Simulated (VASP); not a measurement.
# A first-principles U for ZnCu2SnS4, part 3 of 3

Aim: the Hubbard U of ZnCu2SnS4 from the response of a shell to a shift of its potential. The start is a cell from a database of measured crystal structures.

VASP 6.6.1, plane waves and PAW; the level of theory is named at each step.

So far. Step 6 (Shifted potential, relaxed density, alpha -0.1): Energy at zero smearing: -31.58721 eV. Step 7 (Shifted potential, frozen density, alpha 0.1): Energy at zero smearing: -33.44528 eV.

### 8. Shifted potential, relaxed density, alpha 0.1

Level of this step: PBE, with a shift of one shell's potential, spin-polarised from an antiferromagnetic start; plane waves and PAW (Cu, Cu, Sn_d, Zn, S) (VASP).

Contents of INCAR:

```
SYSTEM = ZnCu2SnS4
PREC = Normal
ENCUT = 360
EDIFF = 1E-06
NELM = 150
ISMEAR = 0
SIGMA = 0.05
LREAL = .FALSE.
ALGO = Normal
GGA = PE
NBANDS = 45
ISPIN = 2
MAGMOM = 0.6 -0.6 0 0 0 0 0 0
LASPH = .TRUE.
LMAXMIX = 4
LORBIT = 11
LWAVE = .FALSE.
LCHARG = .FALSE.
KPAR = 2
AMIX = 0.2
BMIX = 1E-04
AMIX_MAG = 0.8
BMIX_MAG = 1E-04
LDAU = .TRUE.
LDAUTYPE = 3
LDAUL = 2 -1 -1 -1 -1
LDAUU = 0.1 0 0 0 0
LDAUJ = 0.1 0 0 0 0
```

Contents of POSCAR:

```
ZnCu2SnS4
1.0
   -2.7171000000      2.7171000000      5.4248000000
    2.7171000000     -2.7171000000      5.4248000000
    2.7171000000      2.7171000000     -5.4248000000
Cu Cu Sn Zn S
1 1 1 1 4
Direct
    0.7500000000      0.2500000000      0.5000000000
    0.0000000000      0.0000000000      0.0000000000
    0.5000000000      0.5000000000      0.0000000000
    0.2500000000      0.7500000000      0.5000000000
    0.6279900000      0.6283900000      0.5128000000
    0.8848100000      0.3720100000      0.0004000000
    0.1155900000      0.1151900000      0.4872000000
    0.3716100000      0.8844100000      0.9996000000
```

Contents of KPOINTS:

```
Automatic mesh
0
Gamma
4 4 4
0 0 0
```

PAW data sets: Cu, Cu, Sn_d, Zn and S (PBE family, release 64).

Launch:

```sh
$ mpirun -np 2 vasp_std
```

The program printed:

```text
[... set-up lines as in an earlier step ...]
 entering main loop
       N       E                     dE             d eps       ncg     rms          rms(c)
DAV:   1    -0.334451674657E+02   -0.33445E+02   -0.35294E-03  4196   0.178E+00    0.137E-01
DAV:   2    -0.334447937505E+02    0.37372E-03   -0.27841E-03  3884   0.151E+00    0.260E-02
DAV:   3    -0.334448080080E+02   -0.14258E-04   -0.22394E-04  3710   0.161E-01    0.136E-02
DAV:   4    -0.334448053020E+02    0.27060E-05   -0.14021E-05  3062   0.614E-02    0.101E-02
DAV:   5    -0.334448035328E+02    0.17693E-05   -0.87242E-06  3590   0.275E-02    0.431E-03
DAV:   6    -0.334448033548E+02    0.17792E-06   -0.10823E-06  1788   0.877E-03
   1 F= -.33444803E+02 E0= -.33444803E+02  d E =-.227722E-07  mag=     0.0000
```

Elapsed: 19 s, on 2 MPI ranks of Intel Xeon 6975P-C (Granite Rapids), shared host; peak memory 0.53 GiB; 37 s of CPU time.

Parts of OUTCAR (step 8):

```text
  Total        1.9695975      1.9695975      1.8502106      0.0000009      0.0000000     -0.0000000
  in kB       19.6984976     19.6984976     18.5044755      0.0000093      0.0000000     -0.0000000
  external PRESSURE =      19.3004902 kB  Pullay stress =       0.0000000 kB

 POSITION                                       TOTAL-FORCE (eV/Angst)
 -----------------------------------------------------------------------------------
      0.00000      2.71710      2.71240         0.000000     -0.000000      0.000000
      0.00000      0.00000      0.00000         0.000000     -0.000000      0.000000
      0.00000      0.00000      5.42480         0.000000     -0.000000      0.000000
      2.71710      0.00000      2.71240         0.000000     -0.000000      0.000000
      1.39442      1.39224      4.03377         0.138932      0.522897     -0.180042
     -1.39224      1.39442      6.81583        -0.522897      0.138932      0.180042
      1.32268      1.32486     -1.39103        -0.138932     -0.522897     -0.180042
      4.10934      1.32268      1.39103         0.522897     -0.138932      0.180042
 -----------------------------------------------------------------------------------
    total drift:                                0.000390      0.000387      0.000315

  FREE ENERGIE OF THE ION-ELECTRON SYSTEM (eV)
  ---------------------------------------------------
  free  energy   TOTEN  =       -33.4448033548 eV

  energy  without entropy=      -33.4448033321  energy(sigma->0) =      -33.44480334

 magnetization (x)
# of ion       s       p       d       tot
------------------------------------------
    1       -0.000  -0.000   0.000   0.000
    2       -0.000  -0.000  -0.000  -0.000
    3        0.000  -0.000  -0.000  -0.000
    4       -0.000  -0.000  -0.000  -0.000
    5        0.000   0.000   0.000   0.000
    6        0.000   0.000   0.000   0.000
    7        0.000   0.000   0.000   0.000
    8        0.000   0.000   0.000   0.000
--------------------------------------------------
tot          0.000   0.000   0.000   0.000

[... 2 parts as in an earlier step ...]

[... 1 further part left out ...]
[key lines of the parts left out:]
E-fermi :   5.0243
```

Energy at zero smearing: -33.44480 eV.

The run ends at a pressure of 1.93 GPa, with forces up to 0.57 eV/Å.

### 9. Shifted potential, frozen density, alpha 0.2

Edit INCAR of step 8 so:

```diff
@@ -26,3 +26,4 @@
 LDAUL = 2 -1 -1 -1 -1
-LDAUU = 0.1 0 0 0 0
-LDAUJ = 0.1 0 0 0 0
+LDAUU = 0.2 0 0 0 0
+LDAUJ = 0.2 0 0 0 0
+ICHARG = 11
```

POSCAR is that of step 8.

KPOINTS is that of step 8.

The run starts from files that an earlier step left in the folder.

Launch:

```sh
$ mpirun -np 2 vasp_std
```

The program printed:

```text
[... set-up lines as in an earlier step ...]
 entering main loop
       N       E                     dE             d eps       ncg     rms          rms(c)
DAV:   1    -0.343761661307E+02   -0.34376E+02   -0.13842E-02  4212   0.354E+00
DAV:   2    -0.343766247737E+02   -0.45864E-03   -0.45864E-03  2784   0.295E-01
DAV:   3    -0.343766306375E+02   -0.58638E-05   -0.58639E-05  3648   0.408E-02
DAV:   4    -0.343766306982E+02   -0.60708E-07   -0.60587E-07  1757   0.474E-03
   1 F= -.34376631E+02 E0= -.34376631E+02  d E =-.195365E-08  mag=    -0.0000
```

Run time: 12 s. Hardware: 2 MPI ranks; peak memory 0.49 GiB.

Parts of OUTCAR (step 9):

```text
  Total        5.5993586      5.5993586      5.4637201      0.0000009      0.0000000      0.0000000
  in kB       56.0007570     56.0007570     54.6441980      0.0000086      0.0000000      0.0000000
  external PRESSURE =      55.5485706 kB  Pullay stress =       0.0000000 kB

 POSITION                                       TOTAL-FORCE (eV/Angst)
 -----------------------------------------------------------------------------------
      0.00000      2.71710      2.71240        -0.000000     -0.000000     -0.000000
      0.00000      0.00000      0.00000        -0.000000      0.000000     -0.000000
      0.00000      0.00000      5.42480        -0.000000      0.000000     -0.000000
      2.71710      0.00000      2.71240        -0.000000      0.000000      0.000000
      1.39442      1.39224      4.03377         0.147150      0.510723     -0.164797
     -1.39224      1.39442      6.81583        -0.510723      0.147150      0.164797
      1.32268      1.32486     -1.39103        -0.147150     -0.510723     -0.164797
      4.10934      1.32268      1.39103         0.510723     -0.147150      0.164797
 -----------------------------------------------------------------------------------
    total drift:                                0.000391      0.000388      0.000316

  FREE ENERGIE OF THE ION-ELECTRON SYSTEM (eV)
  ---------------------------------------------------
  free  energy   TOTEN  =       -34.3766306982 eV

  energy  without entropy=      -34.3766306963  energy(sigma->0) =      -34.37663070

[... 3 parts as in an earlier step ...]

[... 1 further part left out ...]
[key lines of the parts left out:]
E-fermi :   5.0056
```

Energy at zero smearing: -34.37663 eV.

### 10. Shifted potential, relaxed density, alpha 0.2

Edit INCAR of step 9 so:

```diff
@@ -28,2 +28 @@
 LDAUJ = 0.2 0 0 0 0
-ICHARG = 11
```

POSCAR is that of step 9.

KPOINTS is that of step 9.

Launch:

```sh
$ mpirun -np 2 vasp_std
```

The program printed:

```text
[... set-up lines as in an earlier step ...]
 entering main loop
       N       E                     dE             d eps       ncg     rms          rms(c)
DAV:   1    -0.343761842650E+02   -0.34376E+02   -0.13911E-02  4236   0.355E+00    0.267E-01
DAV:   2    -0.343747416380E+02    0.14426E-02   -0.10410E-02  3868   0.294E+00    0.497E-02
DAV:   3    -0.343748068483E+02   -0.65210E-04   -0.91185E-04  3630   0.278E-01    0.273E-02
DAV:   4    -0.343747957330E+02    0.11115E-04   -0.52518E-05  3782   0.130E-01    0.199E-02
DAV:   5    -0.343747898295E+02    0.59036E-05   -0.32036E-05  3510   0.393E-02    0.903E-03
DAV:   6    -0.343747893893E+02    0.44012E-06   -0.43915E-06  2953   0.220E-02
   1 F= -.34374789E+02 E0= -.34374789E+02  d E =-.113705E-07  mag=     0.0000
```

The job ended after 21 s (2 MPI ranks; peak memory 0.53 GiB).

From OUTCAR (step 10):

```text
  Total        1.9557824      1.9557824      1.8325684      0.0000009      0.0000000      0.0000000
  in kB       19.5603282     19.5603282     18.3280309      0.0000089      0.0000000      0.0000000
  external PRESSURE =      19.1495624 kB  Pullay stress =       0.0000000 kB

 POSITION                                       TOTAL-FORCE (eV/Angst)
 -----------------------------------------------------------------------------------
      0.00000      2.71710      2.71240        -0.000000     -0.000000     -0.000000
      0.00000      0.00000      0.00000         0.000000     -0.000000     -0.000000
      0.00000      0.00000      5.42480         0.000000     -0.000000     -0.000000
      2.71710      0.00000      2.71240        -0.000000     -0.000000     -0.000000
      1.39442      1.39224      4.03377         0.139619      0.518541     -0.176376
     -1.39224      1.39442      6.81583        -0.518541      0.139619      0.176376
      1.32268      1.32486     -1.39103        -0.139619     -0.518541     -0.176376
      4.10934      1.32268      1.39103         0.518541     -0.139619      0.176376
 -----------------------------------------------------------------------------------
    total drift:                                0.000389      0.000387      0.000315

  FREE ENERGIE OF THE ION-ELECTRON SYSTEM (eV)
  ---------------------------------------------------
  free  energy   TOTEN  =       -34.3747893893 eV

  energy  without entropy=      -34.3747893780  energy(sigma->0) =      -34.37478938

 magnetization (x)
# of ion       s       p       d       tot
------------------------------------------
    1        0.000   0.000   0.000   0.000
    2       -0.000  -0.000  -0.000  -0.000
    3       -0.000  -0.000   0.000  -0.000
    4       -0.000  -0.000  -0.000  -0.000
    5        0.000   0.000   0.000   0.000
    6        0.000   0.000   0.000   0.000
    7        0.000   0.000   0.000   0.000
    8        0.000   0.000   0.000   0.000
--------------------------------------------------
tot         -0.000   0.000   0.000   0.000

[... 2 parts as in an earlier step ...]

[... 1 further part left out ...]
[key lines of the parts left out:]
E-fermi :   5.0188
```

Energy at zero smearing: -34.37479 eV.

The run ends at a pressure of 1.91 GPa, with forces up to 0.57 eV/Å.

### 11. Summary

This step: linear-response U, PBE; plane waves and PAW (VASP 6.6.1).

Derived from the runs above.

Numbers from this step:

```yaml
bare_response: 0.1750 e/eV
screened_response: 0.07800 e/eV
u_from_linear_response: 7.106 eV
```

The electrons in the shell of the shifted atom by potential shift:

```
potential shift (eV)  frozen density (e)  relaxed density (e)
              -0.200                9.23                 9.25
              -0.100                9.25                 9.26
               0.000                9.27                 9.27
               0.100                9.29                 9.28
               0.200                9.30                 9.28
```

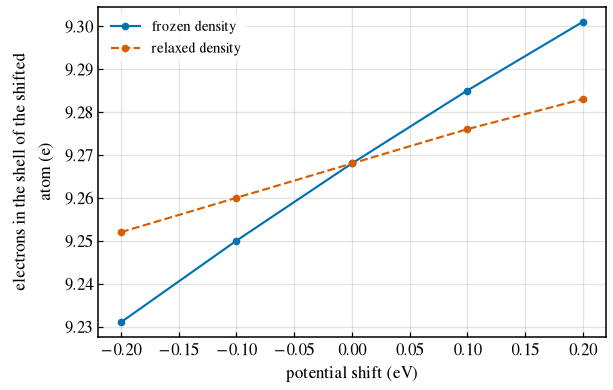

Electrons in the shell of the shifted atom, plotted against potential shift.

### 12. What came out

```json
{
  "U from linear response": "7.11 eV",
  "bare response": "0.175 e/eV",
  "screened response": "0.0780 e/eV"
}
```

In words: Linear response gives U = 7.1 eV for the d shell of Cu. U = 1/χ − 1/χ₀, with χ the screened and χ₀ the bare slope of the shell's charge; in this program a positive shift raises the charge. The charges are printed to three decimals, which adds noise to both slopes. The value belongs to this projector sphere, magnetic state and cell; a small cell changes it, since the images are shifted too. The bare response exceeds the screened one, as it must for a positive U.

[Lines on the potential files, build, host, timing and source positions are cut from VASP's logs without a mark.]

[Logs are printed without paths, hosts, clocks, repeated set-up lines and the standing remarks that a program may print on its own settings, such as how far it seeks lower states.]

[Hosts, paths, dates, database ids (printed as entryN), source tags and the programs' standing remarks are cut or masked in the printed files.]

[Runs that stopped without an error message from VASP are left out.]

[In band tables of VASP the shares of atoms and orbitals are scaled to a sum of 1 inside the atoms' spheres.]
